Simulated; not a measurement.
# C3H8AlClO: a spread of methods and bases, part 2 of 2

Gaussian basis; the settings change from run to run. The steps go on from the part before.

### Step 8. wB97X/cc-pVTZ

This run has a point charge of 2.00 e beside it.

Contents of in.yaml:

```yaml
crystal:
  periodic: [false, false, false]
  atoms:
    - {symbol: C, position_ang: [0.108934, -1.649543, -0.091385]}
    - {symbol: C, position_ang: [0.312604, -0.148531, -0.130072]}
    - {symbol: C, position_ang: [0.502464, 0.364898, -1.542913]}
    - {symbol: O, position_ang: [-0.814273, 0.484128, 0.441326]}
    - {symbol: Al, position_ang: [-1.100524, 1.463030, 1.767308]}
    - {symbol: Cl, position_ang: [0.508666, 1.985127, 3.007482]}
    - {symbol: H, position_ang: [-0.785391, -1.921985, -0.657309]}
    - {symbol: H, position_ang: [-0.015843, -1.996430, 0.936615]}
    - {symbol: H, position_ang: [0.966964, -2.167971, -0.525682]}
    - {symbol: H, position_ang: [1.207341, 0.100422, 0.458349]}
    - {symbol: H, position_ang: [-0.381247, 0.141436, -2.145803]}
    - {symbol: H, position_ang: [1.371079, -0.103644, -2.011489]}
    - {symbol: H, position_ang: [0.654537, 1.446322, -1.543996]}
    - {symbol: H, position_ang: [-2.548211, 1.973542, 2.066270]}
basis:
  gaussian: {orbitals: cc-pVTZ, point_charges: [{charge: 2.00, position_ang: [5.785, -0.568, -0.146]}]}
hamiltonian: {xc: {name: wB97X}}
output: {forces: true}
```

Launch:

```bash
dft run in.yaml --threads 2 --pin off --events-out ev --progress --plain --max-ram 32768MiB --backend cpu
```

Output (excerpt; [...] marks lines left out):

```text
Functional definition: wB97X
  name "wB97X"
  cite "Chai & Head-Gordon, J. Chem. Phys. 128, 084106 (2008) doi:10.1063/1.2834918"
  cite "Becke, J. Chem. Phys. 107, 8554 (1997) doi:10.1063/1.475007"
[...]
  # The coefficients of nought are those of the uniform gas.
[...]
      + exact_x_lr(omega)
[...]
      + integral(e_c_pw_opposite_spin*poly(b97_u_opposite, 1, cos1, cos2, cos3, cos4))
1697 factors; their error is unknown
416 factors; integrals over basis functions are off by at most 2.0e-5 eV
[...]
mean field -24412.97930651 eV, -897.1604418024 hartree, gradient 2.7e-5 eV, S^2 0.000000; 0 other end points of the search recorded, 0 dependent functions left out
[...]
reference -24412.97926360 eV, -897.1604402256 hartree; 32, 32 occupied and 268, 268 virtual orbitals, 1697 factors
Total energy: -24412.97926360 eV, -897.1604402256 hartree
[...]
Atom 4 at    -1.100524     1.463030     1.767308 Å, force    -0.786436     0.441675     0.460393 eV/Å
Atom 5 at     0.508666     1.985127     3.007482 Å, force     0.327078    -0.059709    -0.022650 eV/Å
Atom 6 at    -0.785391    -1.921985    -0.657309 Å, force     0.109755     0.008609     0.052071 eV/Å
Atom 7 at    -0.015843    -1.996430     0.936615 Å, force    -0.028281     0.010275    -0.073950 eV/Å
Atom 8 at     0.966964    -2.167971    -0.525682 Å, force     0.005638    -0.080527    -0.071802 eV/Å
Atom 9 at     1.207341     0.100422     0.458349 Å, force     0.172527     0.084146     0.174403 eV/Å
Atom 10 at    -0.381247     0.141436    -2.145803 Å, force     0.126943     0.021147     0.032630 eV/Å
Atom 11 at     1.371079    -0.103644    -2.011489 Å, force     0.029165    -0.086391    -0.111539 eV/Å
Atom 12 at     0.654537     1.446322    -1.543996 Å, force    -0.059289    -0.037397    -0.023333 eV/Å
Atom 13 at    -2.548211     1.973542     2.066270 Å, force     0.163609    -0.048245    -0.030373 eV/Å
Dipole moment:    -0.498812    -0.049423    -0.135589 e Å
```

It took 32 s on 2 threads, shared host; peak memory 1.4 GiB.

Largest force 1.016 eV/Å, dipole 2.49 D.

### Step 9. r2SCANh/def2-mTZVP

This run has D4 dispersion.

Edit in.yaml of step 8 so:

```diff
@@ -18,4 +18,4 @@
 basis:
-  gaussian: {orbitals: cc-pVTZ, point_charges: [{charge: 2.00, position_ang: [5.785, -0.568, -0.146]}]}
-hamiltonian: {xc: {name: wB97X}}
+  gaussian: {orbitals: def2-mTZVP}
+hamiltonian: {xc: {name: r2SCANh}, dispersion: d4}
 output: {forces: true}
```

The command is unchanged.

Output (excerpt; [...] marks lines left out):

```text
Functional definition: r2SCANh
  name "r2SCANh"
  cite "Bursch, Neugebauer, Ehlert & Grimme, J. Chem. Phys. 156, 134105 (2022) doi:10.1063/5.0086040"
  cite "Furness, Kaplan, Ning, Perdew & Sun, J. Phys. Chem. Lett. 11, 8208 (2020) doi:10.1021/acs.jpclett.0c02405"
  cite "Furness, Kaplan, Ning, Perdew & Sun, J. Phys. Chem. Lett. 11, 9248 (2020) doi:10.1021/acs.jpclett.0c03077"
  parent r2scan
[...]
1405 factors; integrals over basis functions are off by at most 1.3e-3 eV
[...]
mean field -24408.56522339 eV, -896.9982272398 hartree, gradient 2.0e-5 eV, S^2 0.000000; 0 other end points of the search recorded, 0 dependent functions left out
[...]
reference -24408.56523756 eV, -896.9982277605 hartree; 32, 32 occupied and 117, 117 virtual orbitals, 1405 factors
Total energy: -24408.65120678 eV, -897.0013870710 hartree
[...]
Atom 4 at    -1.100524     1.463030     1.767308 Å, force    -0.118694     0.053106     0.042179 eV/Å
Atom 5 at     0.508666     1.985127     3.007482 Å, force     0.065886     0.017403     0.044314 eV/Å
Atom 6 at    -0.785391    -1.921985    -0.657309 Å, force     0.033396     0.008107     0.026484 eV/Å
Atom 7 at    -0.015843    -1.996430     0.936615 Å, force    -0.001777     0.009993    -0.037280 eV/Å
Atom 8 at     0.966964    -2.167971    -0.525682 Å, force    -0.035506     0.016574     0.016461 eV/Å
Atom 9 at     1.207341     0.100422     0.458349 Å, force    -0.000821    -0.006700    -0.009655 eV/Å
Atom 10 at    -0.381247     0.141436    -2.145803 Å, force     0.035014     0.013935     0.023265 eV/Å
Atom 11 at     1.371079    -0.103644    -2.011489 Å, force    -0.034897     0.019723     0.014272 eV/Å
Atom 12 at     0.654537     1.446322    -1.543996 Å, force    -0.010498    -0.037876    -0.003769 eV/Å
Atom 13 at    -2.548211     1.973542     2.066270 Å, force     0.015915    -0.001011     0.003161 eV/Å
Dipole moment:    -0.010046    -0.168389    -0.245887 e Å
```

Wall time 9.5 s (2 threads, shared host); peak memory 0.45 GiB.

Largest force 0.328 eV/Å, dipole 1.43 D.

### Step 10. PBE-QIDH/def2-TZVP

Set apart from the defaults: charge -1, multiplicity 2, atoms shaken by 0.03 Å, high accuracy, the search for lower states set to full.

Contents of in.yaml:

```yaml
crystal:
  periodic: [false, false, false]
  atoms:
    - {symbol: C, position_ang: [0.090977, -1.658931, -0.138506]}
    - {symbol: C, position_ang: [0.332301, -0.128420, -0.133683]}
    - {symbol: C, position_ang: [0.499072, 0.314316, -1.594790]}
    - {symbol: O, position_ang: [-0.775871, 0.457434, 0.448881]}
    - {symbol: Al, position_ang: [-1.061277, 1.461875, 1.731859]}
    - {symbol: Cl, position_ang: [0.520524, 1.974473, 3.019949]}
    - {symbol: H, position_ang: [-0.835568, -1.910222, -0.633276]}
    - {symbol: H, position_ang: [-0.036625, -2.032416, 1.004555]}
    - {symbol: H, position_ang: [0.966646, -2.139228, -0.532548]}
    - {symbol: H, position_ang: [1.182007, 0.137876, 0.438151]}
    - {symbol: H, position_ang: [-0.391447, 0.137992, -2.157835]}
    - {symbol: H, position_ang: [1.360280, -0.119315, -2.006468]}
    - {symbol: H, position_ang: [0.590451, 1.394083, -1.546077]}
    - {symbol: H, position_ang: [-2.525670, 1.975797, 2.031713]}
basis:
  gaussian: {orbitals: def2-TZVP}
total_charge: -1
magnetization: {spin_polarized: true, initial_magnetization: 1}
hamiltonian: {xc: {name: PBE-QIDH}}
accuracy: high
scf: {lower_state_search: full}
```

Launched as before.

Output (excerpt; [...] marks lines left out):

```text
Functional definition: PBE-QIDH
  name "PBE-QIDH"
  cite "Brémond, Sancho-García, Pérez-Jiménez & Adamo, J. Chem. Phys. 141, 031101 (2014) doi:10.1063/1.4890314"
  cite "Perdew, Burke & Ernzerhof, Phys. Rev. Lett. 77, 3865 (1996) doi:10.1103/PhysRevLett.77.3865"
[...]
4527 factors; integrals over basis functions are off by at most 3.3e-8 eV
[...]
mean field -24383.68879762 eV, -896.0840354546 hartree, gradient 5.7e-8 eV, S^2 0.759940; 4 other end points of the search recorded, 0 dependent functions left out
14 core orbitals not correlated: weight in the atoms' cores, before any rotation towards them, 1.000 or more for the frozen orbitals, at most 0.000 for the correlated occupied ones
reference -24383.68879910 eV, -896.0840355092 hartree; 19, 18 occupied and 213, 214 virtual orbitals, 4527 factors
second order -31.02391287 eV of doubles, -0.00000000 eV of singles
Total energy: -24394.03010339 eV, -896.4640714322 hartree
```

It took 2.8 min on 2 threads, shared host; peak memory 2.3 GiB.

⟨S²⟩ 0.760.

### Step 11. All runs side by side

```tsv
level	charge	multiplicity	geometry	functions	energy (eV)	time
wB97X-V/def2-SVP	0	1	relaxed	132	-24397.176	13 s
B3LYP5/pcseg-2	0	1	shaken	300	-24409.251	25 s
B3LYP/cc-pVTZ	0	1	relaxed	300	-24416.081	11 s
revPBE0/6-31G	0	1	shaken	78	-24399.201	4.6 s
rPW86-PBE/def2-mTZVPP	0	1	relaxed	170	-24442.558	9 s
SPW92/def2-TZVP	0	1	shaken	246	-24342.461	6 s
wB97X/cc-pVTZ	0	1	relaxed, point charge	300	-24412.979	32 s
r2SCANh/def2-mTZVP	0	1	relaxed	149	-24408.651	9.5 s
PBE-QIDH/def2-TZVP	-1	2	shaken	246	-24394.030	2.8 min
```

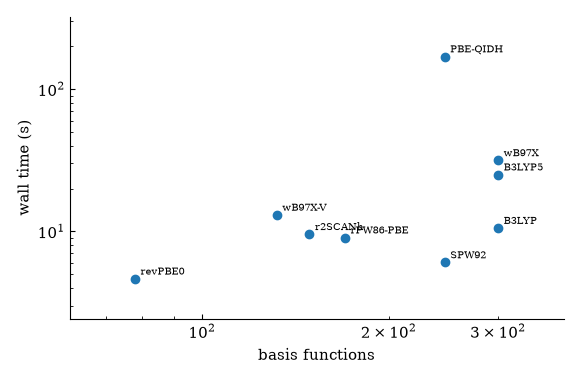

Wall time against the number of basis functions (shared host).

### Step 12. Results

The summary covers parts 1 to 2.

| quantity | value |
| --- | --- |
| runs | 9 |
| quickest | revPBE0/6-31G, 4.6 s |
| slowest | PBE-QIDH/def2-TZVP, 2.8 min |
| spread of total energies, same state and geometry | 45.4 eV |
| dipole, same state and geometry | 1.20 to 1.43 D |

What this shows: PBE-QIDH/def2-TZVP took 37 times as long as revPBE0/6-31G. The jobs differ in tasks and options as well as level. The totals spread over 45 eV; they can't be compared across methods or bases. At the PBE0-D4/def2-TZVP geometry and in the same state, runs without warnings or point charges leave forces up to 0.71 eV/Å (rPW86-PBE/def2-mTZVPP), against 17.5 eV/Å where the atoms were moved. At that geometry and state the dipole changes by 20 % between the lowest and highest value.
